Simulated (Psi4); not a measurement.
# A workflow on MnH (SMILES [H][Mn])

Aim: a structure relaxation (septet MnH, UB97-3c/def2-mTZVP), then a single-point energy (sextet MnH+, UB97-3c/def2-mTZVP), then a geometry optimisation (sextet MnH+, UB97-3c/def2-mTZVP), then a single-point energy (septet MnH, UB97-3c/def2-mTZVP) of HMn. 

The calculation is run with Psi4 1.11.

**Experimental background.**

From Huber and Herzberg, Constants of Diatomic Molecules, for the gas: bond length 1.7311 Å.

How close the calculation comes is told below.

**1. The structure to begin with**

MnH has 2 atoms, charge 0, and is taken as a septet. SMILES: `[H][Mn]`. Geometry: a GFN2-xTB relaxation, a rough one for these elements and not checked as a minimum. The run starts from this shape.

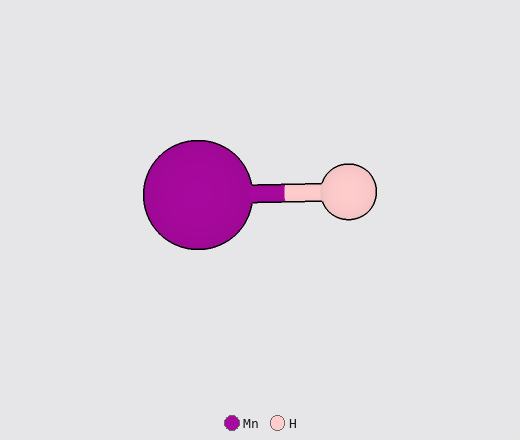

The structure, seen from a chosen angle (manganese purple, hydrogen pink).

**2. A structure relaxation at UB97-3c/def2-mTZVP (density fitting) (run 1)**

Contents of hmn.xyz:

```xyz
2
HMn
Mn     0.000300     0.005880    -0.812040
H     -0.000300    -0.005880     0.812040
```

Contents of hmn.py:

```python
import psi4

psi4.set_memory('1600 MB')
psi4.set_num_threads(1)
psi4.core.set_output_file('output.dat', False)

with open('hmn.xyz') as f:
    atoms = ''.join(f.readlines()[2:])
geom = psi4.geometry('0 7\n' + atoms + '')

psi4.set_options({
    'reference': 'uks',
})

E = psi4.optimize("b97-3c")
print(f'total energy {E:.8f} hartree = {E * 27.211386:.5f} eV')
geom.save_xyz_file('final.xyz', False)
for k, v in sorted(psi4.core.scalar_variables().items()):
    print(f'{k:45s} {v:18.10f}')
```

Launch:

```bash
$ python hmn.py
```

output.dat:

```text
gradient() will perform analytic gradient computation.

   => Loading Basis Set <=

    Name: DEF2-MTZVP
    Role: ORBITAL
    Keyword: BASIS

   => B973C: Empirical Dispersion <=

        s6 =       1.000000
        s8 =       1.500000
        a1 =       0.370000
        a2 =       4.100000
        s9 =       1.000000

         ---------------------------------------------------------
                                   SCF
                              UKS Reference
                        1 Threads,   1525 MiB Core
         ---------------------------------------------------------

  ==> Geometry <==

    Molecular point group: c2v
    Full point group: C_inf_v

    Geometry (in Angstrom), charge = 0, multiplicity = 7:

       Center              X                  Y                   Z               Mass
    ------------   -----------------  -----------------  -----------------  -----------------
         MN           0.000000000000     0.000000000000    -0.029257414905    54.938043910000
         H            0.000000000000    -0.000000000000     1.594865272579     1.007825032230

  Running in c2v symmetry.

  Rotational constants: A = ************  B =      6.45756  C =      6.45756 [cm^-1]
  Rotational constants: A = ************  B = 193592.80995  C = 193592.80995 [MHz]
  Nuclear repulsion =    8.145585532854618

  Charge       = 0
  Multiplicity = 7
  Electrons    = 26
  Nalpha       = 16
  Nbeta        = 10

  ==> Algorithm <==

  SCF Algorithm Type is DF.
  DIIS enabled.
  MOM disabled.
  Fractional occupation disabled.
  Guess Type is SAD.
  Energy threshold   = 1.00e-08
  Density threshold  = 1.00e-08
  Integral threshold = 1.00e-12

  ==> Primary Basis <==

  Basis Set: DEF2-MTZVP
    Blend: DEF2-MTZVP
    Number of shells: 16
    Number of basis functions: 36
    Number of Cartesian functions: 39
    Spherical Harmonics?: true
    Max angular momentum: 2

  ==> DFT Potential <==

   => LibXC <=

    Version 7.1.2

   => Composite Functional: B973C <=

    Deriv               =              1
    GGA                 =           TRUE
    Meta                =          FALSE

    Exchange Hybrid     =          FALSE
    MP2 Hybrid          =          FALSE

   => Exchange-Correlation Functionals <=

   => LibXC Density Thresholds  <==

    XC_GGA_XC_B97_3C:  1.00E-14

   => Molecular Quadrature <=

    Radial Scheme          =       TREUTLER
    Pruning Scheme         =           NONE
    Nuclear Scheme         =       TREUTLER

    Blocking Scheme        =         OCTREE
    BS radius alpha        =              1
    Pruning alpha          =              1
    Radial Points          =             75
    Spherical Points       =            302
    Total Points           =          43471
    Total Blocks           =            400
    Max Points             =            256
    Max Functions          =             36
    Weights Tolerance      =       1.00E-15

   => Loading Basis Set <=

    Name: (DEF2-MTZVP AUX)
    Role: JKFIT
    Keyword: DF_BASIS_SCF

  ==> Integral Setup <==

  DFHelper Memory: AOs need 0.004 GiB; user supplied 1.079 GiB.
  SCF_SUBTYPE=INCORE selected. In-core MEM_DF algorithm will be used.
  Using in-core AOs.

  ==> MemDFJK: Density-Fitted J/K Matrices <==

    J tasked:                   Yes
    K tasked:                    No
    wK tasked:                   No
    Memory [MiB]:              1105
    Algorithm:                 Core
    Schwarz Cutoff:           1E-12
    Mask sparsity (%):       0.0000
    Fitting Condition:        1E-10

   => Auxiliary Basis Set <=

  Basis Set: (DEF2-MTZVP AUX)
    Blend: DEF2-UNIVERSAL-JKFIT
    Number of shells: 64
    Number of basis functions: 282
    Number of Cartesian functions: 397
    Spherical Harmonics?: true
    Max angular momentum: 6

  Cached 100.0% of DFT collocation blocks in 0.038 [GiB].

  Minimum eigenvalue in the overlap matrix is 4.8578057102E-02.
  Reciprocal condition number of the overlap matrix is 1.3270111628E-02.
    Using symmetric orthogonalization.

  ==> Pre-Iterations <==

  SCF Guess: Superposition of Atomic Densities via on-the-fly atomic UHF (no occupation information).

   -------------------------
    Irrep   Nso     Nmo
   -------------------------
     A1        19      19
     A2         3       3
     B1         7       7
     B2         7       7
   -------------------------
    Total      36      36
   -------------------------

  ==> Iterations <==

                           Total Energy        Delta E     RMS |[F,P]|

   @DF-UKS iter SAD: -1150.88556833292523   -1.15089e+03   0.00000e+00
    Occupation by irrep:
             A1    A2    B1    B2
    DOCC [     6,    0,    2,    2 ]
    SOCC [     4,    0,    1,    1 ]
    NA   [    10,    0,    3,    3 ]
    NB   [     6,    0,    2,    2 ]

   @DF-UKS iter   1: -1150.63470906565658    2.50859e-01   9.05662e-02 ADIIS/DIIS
    Occupation by irrep:
             A1    A2    B1    B2
    DOCC [     6,    0,    2,    2 ]
    SOCC [     3,    1,    1,    1 ]
    NA   [     9,    1,    3,    3 ]
    NB   [     6,    0,    2,    2 ]

[... 3 lines left out ...]
   @DF-UKS iter   5: -1151.71177222002075   -1.20808e-02   3.28264e-03 ADIIS/DIIS
[... 4 lines left out ...]
   @DF-UKS iter  10: -1151.72054032861206   -4.73825e-03   1.29184e-03 ADIIS/DIIS
[... 4 lines left out ...]
   @DF-UKS iter  15: -1151.72171508512952   -2.08325e-06   8.22466e-06 DIIS
[... 4 lines left out ...]
  Energy and wave function converged.
[... 12 lines left out ...]
   @S   Observed:                3.000000000E+00
[... 51 lines left out ...]
    Two-Electron Energy =                 495.8307688732371616
[... 27 lines left out ...]
 Dipole X            :          0.0000000           -0.0000000           -0.0000000
[... 108 lines left out ...]
	Measures of convergence in internal coordinates in au.
[... 123 lines left out ...]
   @DF-UKS iter   0: -1151.72003987822859   -1.15172e+03   1.06826e-02
[... 4 lines left out ...]
   @DF-UKS iter   5: -1151.72663715400631   -2.39471e-05   5.05686e-05 DIIS
[... 4 lines left out ...]
   @DF-UKS iter  10: -1151.72663909850667   -1.36424e-12   3.96576e-09 DIIS
[... 12 lines left out ...]
   @S   Expected:                3.000000000E+00
[... 14 lines left out ...]
    One-Electron Energy =               -1601.6978596401904724
[... 4 lines left out ...]
    Total Energy =                      -1151.7266390985066664
[... 99 lines left out ...]
	                                 ==> Convergence Check <==
[... 89 lines left out ...]
                           Total Energy        Delta E     RMS |[F,P]|
[... 5 lines left out ...]
   @DF-UKS iter   4: -1151.72716982166730   -4.93274e-06   7.29400e-05 DIIS
[... 4 lines left out ...]
   @DF-UKS iter   9: -1151.72717355922737   -9.09495e-13   1.03089e-08 DIIS
[... 12 lines left out ...]
   @S^2 Observed:                1.200346597E+01
[... 14 lines left out ...]
    Nuclear Repulsion Energy =              7.3286064895362211
[... 4 lines left out ...]
    VV10 Nonlocal Energy =                  0.0000000000000000
[... 66 lines left out ...]
    Weights Tolerance      =       1.00E-15
[... 103 lines left out ...]
    Weights Tolerance      =       1.00E-15
[... 24 lines left out ...]
   @DF-UKS iter   3: -1151.72721179767655   -4.71782e-06   3.07622e-05 DIIS
[... 4 lines left out ...]
   @DF-UKS iter   8: -1151.72721238192526   -3.18323e-12   2.22135e-08 DIIS
[... 12 lines left out ...]
   @S^2 Observed:                1.200349602E+01
[... 14 lines left out ...]
    Nuclear Repulsion Energy =              7.2723942148263987
[... 4 lines left out ...]
    VV10 Nonlocal Energy =                  0.0000000000000000
[... 66 lines left out ...]
    Weights Tolerance      =       1.00E-15
[... 103 lines left out ...]
    Weights Tolerance      =       1.00E-15
[... 24 lines left out ...]
   @DF-UKS iter   3: -1151.72721615487126   -4.48170e-07   9.82747e-06 DIIS
[... 4 lines left out ...]
   @DF-UKS iter   8: -1151.72721621410642    0.00000e+00   7.90129e-09 DIIS
[... 12 lines left out ...]
   @S   Expected:                3.000000000E+00
[... 14 lines left out ...]
    One-Electron Energy =               -1601.0823908066799959
[... 4 lines left out ...]
    Total Energy =                      -1151.7272162141064200
[... 99 lines left out ...]
	                                 ==> Convergence Check <==
[... 89 lines left out ...]
                           Total Energy        Delta E     RMS |[F,P]|
[... 5 lines left out ...]
   @DF-UKS iter   4: -1151.72721656944873   -3.40378e-09   2.02982e-06 DIIS
[... 4 lines left out ...]
  Energy and wave function converged.
[... 12 lines left out ...]
   @S   Observed:                3.000000000E+00
[... 1 line left out ...]
    Orbital Energies [Eh]
    ---------------------

    Alpha Occupied:

       1A1  -234.111515     2A1   -26.980381     1B1   -23.153245
       1B2   -23.153245     3A1   -23.151020     4A1    -3.155881
       2B1    -2.061790     2B2    -2.061790     5A1    -2.054278
       6A1    -0.330002     7A1    -0.318440     1A2    -0.318440
       3B1    -0.313168     3B2    -0.313168     8A1    -0.251792
       9A1    -0.142004

    Alpha Virtual:

       4B1    -0.020581     4B2    -0.020581    10A1     0.070403
      11A1     0.111035    12A1     0.283059     5B1     0.523469
       5B2     0.523469    13A1     0.528484     2A2     0.528484
      14A1     0.668773     6B2     1.316621     6B1     1.316621
      15A1     1.382266    16A1     2.090078    17A1     2.302641
       3A2     2.829149    18A1     2.829149     7B2     2.834183
       7B1     2.834183    19A1     2.931790

    Beta Occupied:

       1A1  -234.108923     2A1   -26.895330     1B1   -23.089415
       1B2   -23.089415     3A1   -23.087541     4A1    -2.944834
       2B1    -1.854368     2B2    -1.854368     5A1    -1.843780
       6A1    -0.247408

    Beta Virtual:

       7A1    -0.178146     1A2    -0.148847     8A1    -0.148847
       3B1    -0.133591     3B2    -0.133591     9A1    -0.096940
       4B1    -0.027467     4B2    -0.027467    10A1     0.083362
[... 5 lines of this table left out ...]
       7B1     3.010305    19A1     3.100813

    Final Occupation by Irrep:
             A1    A2    B1    B2
    DOCC [     6,    0,    2,    2 ]
    SOCC [     3,    1,    1,    1 ]
    NA   [     9,    1,    3,    3 ]
    NB   [     6,    0,    2,    2 ]

  @DF-UKS Final Energy: -1151.72721657245847

   => Energetics <=

    Nuclear Repulsion Energy =              7.2484849076263016
    One-Electron Energy =               -1601.0696034662748843
    Two-Electron Energy =                 494.7987232312997321
    DFT Exchange-Correlation Energy =     -52.7025978863710947
    Empirical Dispersion Energy =          -0.0022233587386159
    VV10 Nonlocal Energy =                  0.0000000000000000
    Total Energy =                      -1151.7272165724584738

  UHF NO Occupations:
  HONO-2 :    3 B2 1.0000000
  HONO-1 :    3 B1 1.0000000
  HONO-0 :    9 A1 1.0000000
  LUNO+0 :   10 A1 0.0013657
  LUNO+1 :    4 B1 0.0001474
  LUNO+2 :    4 B2 0.0001474
  LUNO+3 :   11 A1 0.0000864

Computation Completed

Properties will be evaluated at   0.000000,   0.000000,   0.000000 [a0]

Properties computed using the SCF density matrix

 Multipole Moments:

 ------------------------------------------------------------------------------------
     Multipole            Electronic (a.u.)      Nuclear  (a.u.)        Total (a.u.)
 ------------------------------------------------------------------------------------

 L = 1.  Multiply by 2.5417464519 to convert [e a0] to [Debye]
 Dipole X            :          0.0000000            0.0000000            0.0000000
 Dipole Y            :          0.0000000           -0.0000000           -0.0000000
 Dipole Z            :         -2.3195642            1.8335849           -0.4859793
 Magnitude           :                                                    0.4859793

 ------------------------------------------------------------------------------------

	total time  =          1 seconds =       0.02 minutes

         ------------------------------------------------------------
                                   SCF GRAD
         ------------------------------------------------------------

  ==> Geometry <==

    Molecular point group: c2v
    Full point group: C_inf_v

    Geometry (in Angstrom), charge = 0, multiplicity = 7:

       Center              X                  Y                   Z               Mass
    ------------   -----------------  -----------------  -----------------  -----------------
         MN           0.000000000000     0.000000000000    -0.032878426128    54.938043910000
         H            0.000000000000    -0.000000000000     1.792251988757     1.007825032230

  Nuclear repulsion =    7.248484907626302

   => Molecular Quadrature <=

    Radial Scheme          =       TREUTLER
    Pruning Scheme         =           NONE
    Nuclear Scheme         =       TREUTLER

    Blocking Scheme        =         OCTREE
    BS radius alpha        =              1
    Pruning alpha          =              1
    Radial Points          =             75
    Spherical Points       =            302
    Total Points           =          43487
    Total Blocks           =            403
    Max Points             =            255
    Max Functions          =             36
    Weights Tolerance      =       1.00E-15

  -Total Gradient:
     Atom            X                  Y                   Z
    ------   -----------------  -----------------  -----------------
       1       -0.000000000000     0.000000000000     0.000110780762
       2        0.000000000000     0.000000000000    -0.000048718442

	total time  =          1 seconds =       0.02 minutes

    			-----------------------------------------

    			 OPTKING 3.0: for geometry optimizations

    			        with contributions from

    			-----------------------------------------

	                            ===> Fragment 1 <==

	 Z (Atomic Numbers)          Masses                          Geom
	      25.000000            54.938044          0.00000000  0.00000000 -0.06213122
	       1.000000             1.007825          0.00000000 -0.00000000  3.38686541

	 - Coordinate -           - BOHR/RAD -       - ANG/DEG -
	 R(1,2)           =         3.448997           1.825130

	        --- Internal Coordinate Step in ANG or DEG, aJ/ANG or AJ/DEG ---
	-------------------------------------------------------------------------------
	           Coordinate      Previous         Force          Change          New
	           ----------      --------        ------          ------        ------
	               R(1,2)       1.82513        0.00066        0.00062       1.82575
	-------------------------------------------------------------------------------

	                                 ==> Convergence Check <==

	Measures of convergence in internal coordinates in au.

	Criteria marked as inactive (o), active & met (*), and active & unmet ( ).

	----------------------------------------------------------------------------------------------
	   Step    Total Energy     Delta E     Max Force     RMS Force      Max Disp      RMS Disp
	----------------------------------------------------------------------------------------------
	  Convergence Criteria     1.00e-06 *    3.00e-04 *             o    1.20e-03 *             o
	----------------------------------------------------------------------------------------------
	     6   -1151.72721657   -3.58e-07 *    7.97e-05 *    7.97e-05 o    1.17e-03 *    1.17e-03 o  ~
	----------------------------------------------------------------------------------------------

Next Geometry in Ang
	Fragment 1 (Ang)

	   Mn   0.0000000000   0.0000000000  -0.0331886765
	    H   0.0000000000  -0.0000000000   1.7925622391

    Final optimized geometry and variables:
    Molecular point group: c2v
    Full point group: C_inf_v

    Geometry (in Angstrom), charge = 0, multiplicity = 7:

    MN           0.000000000000     0.000000000000    -0.032878426128
    H            0.000000000000     0.000000000000     1.792251988757

[set-up sections that repeat, and orbital energies of the middle runs, are left out above]
```

The script printed:

```text
Some dependencies such as QCElemental have not yet finished migration to pydantic v2. If issues are encountered please downgrade pydantic or upgrade QCElemental as appropriate
Optimizer: Optimization complete!
total energy -1151.72721657 hartree = -31340.09386 eV
B973C DISPERSION CORRECTION ENERGY                 -0.0019125930
CURRENT ENERGY                                  -1151.7272165725
CURRENT REFERENCE ENERGY                        -1151.7272165725
DD SOLVATION ENERGY                                 0.0000000000
DFT FUNCTIONAL TOTAL ENERGY                     -1151.7249932137
DFT TOTAL ENERGY                                -1151.7272165725
DFT VV10 ENERGY                                     0.0000000000
DFT XC ENERGY                                     -52.7025978864
DISPERSION CORRECTION ENERGY                       -0.0019125930
GRID ELECTRONS ALPHA                               15.9999996165
GRID ELECTRONS BETA                                 9.9999998495
GRID ELECTRONS TOTAL                               25.9999994660
NUCLEAR REPULSION ENERGY                            7.2484849076
ONE-ELECTRON ENERGY                             -1601.0696034663
OPTIMIZATION ITERATIONS                             6.0000000000
PCM POLARIZATION ENERGY                             0.0000000000
PE ENERGY                                           0.0000000000
SCF ITERATION ENERGY                            -1151.7272165725
SCF ITERATIONS                                      8.0000000000
SCF TOTAL ENERGY                                -1151.7272165725
TWO-ELECTRON ENERGY                               494.7987232313
XC GRID RADIAL POINTS                              75.0000000000
XC GRID SPHERICAL POINTS                          302.0000000000
XC GRID TOTAL POINTS                            43487.0000000000
```

It took 11 s on 1 thread of Intel Xeon 6975P-C (Granite Rapids), shared host; peak memory 0.29 GiB.

The path in brief:

```csv
step,energy from the first frame kept (eV),largest force (eV/Å)
0,0.0000,1.6688
1,-0.1340,0.4763
2,-0.1485,0.1222
3,-0.1496,0.0397
4,-0.1497,0.0141
5,-0.1497,0.0057
```

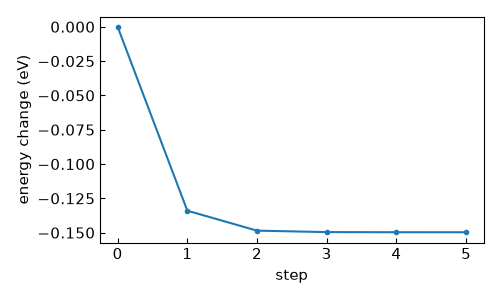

Energy along the run.

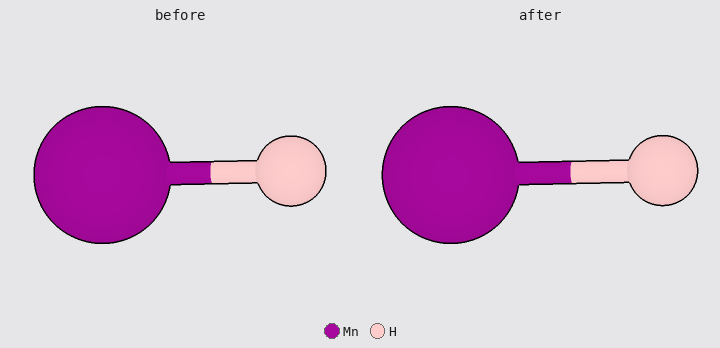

Before and after, at one scale.

After the run. Bond lengths: Mn1–H2 1.825 Å.

(Continued in part 2 of 3.)
